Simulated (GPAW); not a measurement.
# How the form of the self-energy moves the gap of AlAs (F-43m)

Wanted: the gap of AlAs (F-43m) under several approximations, with cost.

Calculated with GPAW 26.7.0; PBE and many-body steps on it, plane waves.

**The experiments to reproduce.**

- Gap 3.018 eV: lowest direct gap at Gamma; earlier measurement quoted from literature, technique not stated; 300 K; bulk crystal (pure AlAs, literature value used as model input) (quoted in “Simultaneous Measurement of Mid-Infrared Refractive Indices in Thin-Film Heterostructures: Methodology and Results for GaAs/AlGaAs”, 2023, arxiv:2301.08293).

### 1. The structure

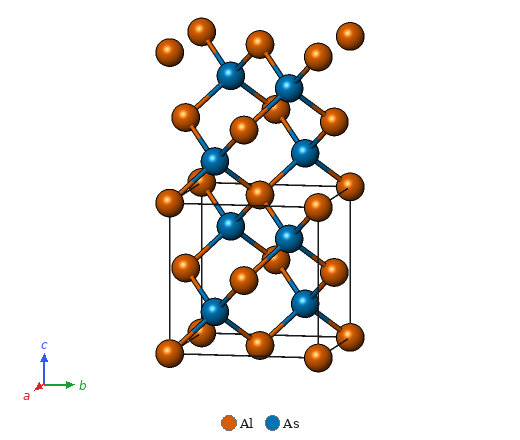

Start, viewed slightly off an axis; aluminium orange, arsenic blue. 1×1×2 cells are drawn. This picture shows the conventional cell, with its axes. Bonds to atoms that aren't drawn are left out. Some periodic images of atoms are drawn too.

As a file:

```xyz
2
Lattice="0.0000 2.8304 2.8304 2.8304 0.0000 2.8304 2.8304 2.8304 0.0000" Properties=species:S:1:pos:R:3 pbc="T T T"
Al    0.0000    0.0000    0.0000
As    1.4152    1.4152    1.4152
```

The cell and positions come from the Crystallography Open Database and are kept as given unless a step says otherwise.

### 2. Empty states on the mesh, 6×6×6 mesh, 248 bands

This step: GPAW 26.7.0; DFT, PBE, plane waves, PAW.

The sums over transitions need many empty states on a uniform mesh; this step solves for them.

run.py

```python
import json
import numpy as np
from gpaw.mpi import world
from gpaw import GPAW

calc = GPAW('gs.gpw').fixed_density(kpts={'size': (6, 6, 6), 'gamma': True},
    parallel={'domain': 1, 'band': 1},
    txt='nscf.txt')
calc.diagonalize_full_hamiltonian(nbands=248)
calc.write('full.gpw', mode='all')
res = {}
kpts = calc.get_ibz_k_points()
res['kpts'] = kpts
res['eigenvalues'] = [calc.get_eigenvalues(kpt=k) for k in range(len(kpts))]
res['n_electrons'] = calc.get_number_of_electrons()

if world.rank == 0:
    with open('result.json', 'w') as f:
        json.dump(res, f, default=lambda x: x.tolist())
```

Run with:

```
$ mpirun -n 8 gpaw python run.py
```

Numbers of over 12 decimals in the logs are rounded to 6 here.

The log of the run:

```text
Diagonalizing LCAO Hamiltonian
Converting LCAO to pw mode
convergence criteria:
- Maximum integral of absolute [eigenst]ate change: 4e-08 eV^2 / valence electron
maximum number of iterations: 100

SCF iterations
|iter     |     time |      energy | eigst |  dens |
|iter:   1|  |             | +0.90 |       |
|iter:   2|  |             | -0.43 |       |
|iter:   3|  |             | -2.22 |       |
|iter:   4|  |             | -3.69 |       |
|iter:   5|  |             | -4.83 |       |
|iter:   6|  |             | -5.94 |       |
|iter:   7|  |             | -6.55 |       |
|iter:   8|  |             | -7.47c|       |
SCF steps: 8
  __  _  _
 | _ |_)|_||  |
 |__||  | ||/\| - 26.7.0

Input parameters:
  mode=PW(ecut=450.000000),
  convergence={'density': 1e-06, 'bands': -3},
  gpts=array([20, 20, 20]),
  kpts=MonkhorstPack(size=(6, 6, 6), gamma=True),
  maxiter=100,
  nbands=11,
  occupations=Occupations(name='fermi-dirac', width=0.001, fixmagmom=False),
  parallel={'domain': 1, 'band': 1},
  xc=XC(name='PBE')
Matrix size: 974x974
# Writing to full.gpw (mode='all')
  [... matrices ...]

timing:  # [seconds]
  Total: 1.319  # ━━━━━━━━━━━━━━━━━━━━━━━━━━━━━━━━━━━━━━━━━━━━━━━━━━━━━━━━━━━
```

Wall time 4.5 s (8 MPI ranks of Intel Xeon 6975P-C (Granite Rapids), shared host); peak memory 1.9 GiB; 33 s of CPU time.

This step gave:

```yaml
gap: 1.432 eV
k_of_the_valence_top: 0, 0, 0
k_of_the_conduction_bottom: 0.5, 0.5, 0
least_direct_gap: 2.064 eV
k_points_computed: 16
lowest_point_of_the_top_converged_band_above_the_valence_top: 160.9819 eV
```

On this mesh the gap is 1.432 eV.

### 3. G0W0, Godby-Needs plasmon pole

G0W0 replaces the xc potential by the self-energy, built once from these orbitals. Only a window of levels is corrected, while the sums run over the empty bands that the input names.

This step: G0W0 with a vertex from the rALDA kernel on PBE, plane waves, PAW.

run.py

```python
import json
import numpy as np
from gpaw.mpi import world
from gpaw.response.g0w0 import G0W0

gw = G0W0('full.gpw',
    filename='gw',
    kpts=[0, 12],
    bands=(2, 6),
    ecut=175,
    nbands=238,
    integrate_gamma='WS',
    ppa=True,
    xc='rALDA',
    fxc_mode=None,
    fxc_modes=['GWP', 'GWS', 'GWG'],
    do_GW_too=True)
gw.calculate()
res = {mode: {k: v for k, v in r.items() if k != 'sigma_eskwn'}
       for mode, r in gw.all_results.items()}

if world.rank == 0:
    with open('result.json', 'w') as f:
        json.dump(res, f, default=lambda x: x.tolist())
```

Run with:

```
$ mpirun -n 8 gpaw python run.py
```

The log of the run:

```text
Using integrator: PointIntegrator
FrequencyGridDescriptor(from 0.000+0.000j to 0.000+27.211j eV, 2 points)
Nonperiodic BCs:  [False False False]
Using integrator: PointIntegrator
FrequencyGridDescriptor(from 0.000+0.000j to 0.000+27.211j eV, 2 points)
Nonperiodic BCs:  [False False False]
  ___  _ _ _
 |   || | | |
 | | || | | |
 |__ ||_____|
 |___|

BZ k-points: Symmetries present (total): 24

  [... matrices ...]
216 k-points: 6 x 6 x 6 Monkhorst-Pack grid + [1/12,1/12,1/12]
16 k-points in the irreducible part of the Brillouin zone
       k-points in crystal coordinates                weights
   0:     0.00000000    0.00000000    0.00000000          1/216
   1:     0.16666667    0.16666667    0.00000000          6/216
   2:     0.16666667    0.16666667    0.16666667          8/216
   3:     0.33333333    0.16666667    0.16666667         12/216
   4:     0.33333333    0.33333333   -0.33333333         12/216
   5:     0.33333333    0.33333333    0.00000000          6/216
   6:     0.33333333    0.33333333    0.16666667         24/216
   7:     0.33333333    0.33333333    0.33333333          8/216
   8:     0.50000000    0.33333333   -0.33333333         24/216
   9:     0.50000000    0.33333333   -0.16666667         12/216
          ...
  15:     0.50000000    0.50000000    0.50000000          4/216

Distributing spins, k-points and bands (1 x 2 x 4) over 8 processes
Number of blocks: 1

Quasi particle states:
k-points (IBZ indices): [0, 12]
Band range: (2, 6)
  [... matrices ...]
Computational parameters:
Plane wave cut-off: 175 eV
Number of bands: 238
Coulomb cutoff: None
Broadening: 0.1 eV

fxc modes: GW, GWG, GWP, GWS
Kernel: rALDA
Using Godby-Needs plasmon-pole approximation:
  Fitting energy: i*E0, E0 = 1.000 Hartree
Summing all q:

Calculating screened Coulomb potential
No Coulomb truncation
FrequencyGridDescriptor(from 0.000+0.000j to 0.000+27.211j eV, 2 points)
Removing empty qpoint cache files...

Calculating chi0 body with:
    Ground state adapter containing:
    Number of spins: 1
    Number of kpoints: 216
    Number of irreducible kpoints: 16
    Number of completely occupied states: 4
    Number of partially occupied states: 4
    Occupied states memory: 0.48828125 M / cpu

    Linear response parametrization:
    q_c: [1.3877787807814457e-17, 1.3877787807814457e-17, 1.3877787807814457e-17]
    Number of frequency points: 2
    Planewave cutoff: 175.0
    Number of bands: 238
    Number of planewaves: 259
    Broadening (eta): 1e-06
    comm.size: 8
    kncomm.size: 8
    blockcomm.size: 1

    Memory estimate of potentially large arrays:
        chi0_wGG: 2.047150 M / cpu
Integrating chi0 body.

Symmetries of q_c:
    Direct symmetries (Uq -> q): 24
    Indirect symmetries (TUq -> q): 24
In total 48 allowed symmetries.

  [... matrices ...]
16 groups of equivalent kpoints. 92.592593% reduction.

Integral kind: response function
Integrating chi0 head and wings.

Symmetries of q_c:
    Direct symmetries (Uq -> q): 24
    Indirect symmetries (TUq -> q): 24
In total 48 allowed symmetries.

  [... matrices ...]
16 groups of equivalent kpoints. 92.592593% reduction.

Integral kind: response function wings
Calculating rALDA kernel at 175.0 eV cutoff
q point 0 complete
q point 1 complete
q point 2 complete
q point 3 complete
q point 4 complete
q point 5 complete
q point 6 complete
q point 7 complete
q point 8 complete
q point 9 complete
q point 10 complete
[... the further q-points ...]

Results:
f:      Occupation numbers
eps:     KS-eigenvalues [eV]
vxc:     KS vxc [eV]
exx:     Exact exchange [eV]
sigma:   Self-energies [eV]
dsigma:  Self-energy derivatives
Z:       Renormalization factors
qp:      QP-energies [eV]

k-point 0 (0): (0.000, 0.000, 0.000)                GWP
band       f     eps     vxc     exx   sigma  dsigma       Z      qp
                                                                  GWP
   2   1.000   4.309 -13.914 -15.673   0.865  -0.294   0.773   3.619
   3   1.000   4.309 -13.914 -15.673   0.865  -0.294   0.773   3.619
   4   0.000   6.373 -13.840  -9.698  -3.821  -0.276   0.784   6.624
   5   0.000   8.603 -11.190  -6.676  -4.512  -0.298   0.770   8.604
                                                                  GWS
   2   1.000   4.309 -13.914 -15.673   1.488  -0.252   0.798   4.093
   3   1.000   4.309 -13.914 -15.673   1.488  -0.252   0.798   4.093
[...]
GWG
[...]
GW
[...]
k-point 1 (12): (0.500, 0.500, 0.000)                GWP
band       f     eps     vxc     exx   sigma  dsigma       Z      qp
                                                                  GWP
[...]
GWS
[...]
GWG
[...]
GW
[...]
3   1.000   2.136 -12.594 -15.296   1.670  -0.299   0.770   1.341
   4   0.000   5.742  -9.089  -5.495  -3.645  -0.250   0.800   5.701
   5   0.000   6.600 -10.238  -6.462  -3.712  -0.255   0.797   6.652
```

The job ended after 12 min (8 MPI ranks; peak memory 5.3 GiB).

Numbers from this step:

```
gap with the vertex in the polarisability    : 1.944 eV
gap with the vertex in the self-energy       : 2.170 eV
gap with the vertex in both                  : 2.090 eV
G0W0 gap on the points computed              : 2.037 eV
least direct G0W0 gap on the computed points : 3.100 eV
Z at the valence top                         : 0.7827
Z at the conduction bottom                   : 0.8002
starting gap on the mesh                     : 1.432 eV
k of the valence top                         : 0, 0, 0
k of the conduction bottom                   : 0.5, 0.5, 0
```

The gap on the mesh goes from 1.43 eV to 2.04 eV, a correction of +0.60 eV.

### 4. G0W0 with rALDA vertex

run.py, as its differences from that of step 3:

```diff
@@ -9,4 +9,4 @@
     bands=(2, 6),
-    ecut=175,
-    nbands=238,
+    ecut=105,
+    nbands=110,
     integrate_gamma='WS',
@@ -14,5 +14,3 @@
     xc='rALDA',
-    fxc_mode=None,
-    fxc_modes=['GWP', 'GWS', 'GWG'],
-    do_GW_too=True)
+    fxc_mode='GWG')
 gw.calculate()
```

Run with:

```
$ mpirun -n 8 gpaw python run.py
```

The log of the run:

```text
Using integrator: PointIntegrator
FrequencyGridDescriptor(from 0.000+0.000j to 0.000+27.211j eV, 2 points)
Nonperiodic BCs:  [False False False]
Using integrator: PointIntegrator
FrequencyGridDescriptor(from 0.000+0.000j to 0.000+27.211j eV, 2 points)
Nonperiodic BCs:  [False False False]
  ___  _ _ _
 |   || | | |
 | | || | | |
 |__ ||_____|
 |___|

BZ k-points: Symmetries present (total): 24

  [... matrices ...]
216 k-points: 6 x 6 x 6 Monkhorst-Pack grid + [1/12,1/12,1/12]
16 k-points in the irreducible part of the Brillouin zone
       k-points in crystal coordinates                weights
   0:     0.00000000    0.00000000    0.00000000          1/216
   1:     0.16666667    0.16666667    0.00000000          6/216
   2:     0.16666667    0.16666667    0.16666667          8/216
[...]
9:     0.50000000    0.33333333   -0.16666667         12/216
          ...
  15:     0.50000000    0.50000000    0.50000000          4/216

Distributing spins, k-points and bands (1 x 2 x 4) over 8 processes
Number of blocks: 1

Quasi particle states:
k-points (IBZ indices): [0, 12]
Band range: (2, 6)
  [... matrices ...]
Computational parameters:
Plane wave cut-off: 105 eV
Number of bands: 110
Coulomb cutoff: None
Broadening: 0.1 eV

fxc modes: GWG
Kernel: rALDA
Using Godby-Needs plasmon-pole approximation:
  Fitting energy: i*E0, E0 = 1.000 Hartree
Summing all q:

Calculating screened Coulomb potential
No Coulomb truncation
FrequencyGridDescriptor(from 0.000+0.000j to 0.000+27.211j eV, 2 points)
Removing empty qpoint cache files...

Calculating chi0 body with:
    Ground state adapter containing:
    Number of spins: 1
    Number of kpoints: 216
    Number of irreducible kpoints: 16
    Number of completely occupied states: 4
[...]
Linear response parametrization:
    q_c: [1.3877787807814457e-17, 1.3877787807814457e-17, 1.3877787807814457e-17]
    Number of frequency points: 2
    Planewave cutoff: 105.0
    Number of bands: 110
    Number of planewaves: 113
    Broadening (eta): 1e-06
    comm.size: 8
    kncomm.size: 8
    blockcomm.size: 1

    Memory estimate of potentially large arrays:
        chi0_wGG: 0.389679 M / cpu
Integrating chi0 body.

Symmetries of q_c:
    Direct symmetries (Uq -> q): 24
    Indirect symmetries (TUq -> q): 24
In total 48 allowed symmetries.

  [... matrices ...]
16 groups of equivalent kpoints. 92.592593% reduction.

Integral kind: response function
Integrating chi0 head and wings.

Symmetries of q_c:
    Direct symmetries (Uq -> q): 24
    Indirect symmetries (TUq -> q): 24
In total 48 allowed symmetries.

  [... matrices ...]
16 groups of equivalent kpoints. 92.592593% reduction.

Integral kind: response function wings
Calculating rALDA kernel at 105.0 eV cutoff
q point 0 complete
q point 1 complete
q point 2 complete
[...]
q point 9 complete
q point 10 complete
[... the further q-points ...]

Results:
f:      Occupation numbers
eps:     KS-eigenvalues [eV]
vxc:     KS vxc [eV]
exx:     Exact exchange [eV]
sigma:   Self-energies [eV]
dsigma:  Self-energy derivatives
Z:       Renormalization factors
qp:      QP-energies [eV]

k-point 0 (0): (0.000, 0.000, 0.000)                GWG
band       f     eps     vxc     exx   sigma  dsigma       Z      qp
                                                                  GWG
   2   1.000   4.309 -13.914 -15.673   1.508  -0.265   0.791   4.112
   3   1.000   4.309 -13.914 -15.673   1.508  -0.265   0.791   4.112
   4   0.000   6.373 -13.840  -9.698  -3.133  -0.245   0.803   7.183
[...]
k-point 1 (12): (0.500, 0.500, 0.000)                GWG
band       f     eps     vxc     exx   sigma  dsigma       Z      qp
                                                                  GWG
[...]
4   0.000   5.742  -9.089  -5.495  -3.059  -0.231   0.812   6.177
   5   0.000   6.600 -10.238  -6.462  -3.144  -0.238   0.808   7.111
```

Wall time 99 s (8 MPI ranks); peak memory 3.5 GiB.

Numbers from this step:

| Property | Result |
| --- | --- |
| quasiparticle gap on the points computed | 2.065 eV |
| least direct quasiparticle gap on the computed points | 3.072 eV |
| Z at the valence top | 0.7908 |
| Z at the conduction bottom | 0.8125 |
| starting gap on the mesh | 1.432 eV |
| k of the valence top | 0, 0, 0 |
| k of the conduction bottom | 0.5, 0.5, 0 |

Against G0W0 in GPAW (6×6×6 mesh, 238 bands, screening to 175 eV, Godby-Needs plasmon pole), the gap moves by +0.028 eV.

### 5. The runs together

Times are wall times on 8 MPI ranks of Intel Xeon 6975P-C (Granite Rapids), shared host, good to a factor of about two.

| run | mesh | bands | screening cutoff (eV) | DFT gap (eV) | gap on the mesh (eV) | direct (eV) | time |
| --- | --- | --- | --- | --- | --- | --- | --- |
| G0W0, Godby-Needs plasmon pole | 6×6×6 | 238 | 175 | 1.432 | 2.037 | 3.100 | 12 min |
| G0W0 with rALDA vertex | 6×6×6 | 110 | 105 | 1.432 | 2.065 | 3.072 | 99 s |

### 6. Results

| Quantity | Value |
| --- | --- |
| G0W0, Godby-Needs plasmon pole | 2.037 eV |
| G0W0 with rALDA vertex | 2.065 eV |
| known limits | not at the basis limit; no spin-orbit coupling |

**Reading.** G0W0 with rALDA vertex: +0.028 eV against G0W0, Godby-Needs plasmon pole, at other bands or cutoff, so not like for like. With the rALDA kernel as a vertex the gap is 1.94 eV (in the polarisability), 2.17 eV (in the self-energy) and 2.09 eV (in both), against 2.04 eV without. Against experiment, by G0W0, Godby-Needs plasmon pole: the direct gap of 3.10 eV lies +0.08 eV from the measured 3.018 eV (direct, 300 K, quoted 2023). An exciton line or allowed optical edge lies below the quasiparticle gap by the binding energy; a forbidden edge can push the onset above it. These are gaps on the mesh, at modest bands and cutoff. The calculation has static nuclei and no excitons; a measured gap holds zero-point and thermal motion, which mostly lowers it. Bands and cutoff are finite, so the gap is not at the basis limit. The miss can reach some tenths of an eV and take either sign; the mesh is an error of its own. These stock PAW sets were not made for GW; the filled d or f shell of As lies in the frozen core, which bears on start and correction. In the G0W0 runs levels were corrected at 2 k points alone, so a gap called «on the mesh» is the least over those, and an edge elsewhere would be missed. The many-body steps are scalar-relativistic: spin-orbit coupling is not in them.

[Paths, hosts, dates, memory and timing lines, banners, echoed tables and standing remarks are left out of the program output.]

[Logs are printed without paths, hosts, clocks, repeated set-up lines and the standing remarks that a program may print on its own settings, such as how far it seeks lower states.]

[Runs of the session that timed out or met a known fault of the program may be left out.]

[Hosts, paths, dates, database ids (printed as entryN), source tags and the programs' standing remarks are cut or masked in the printed files.]
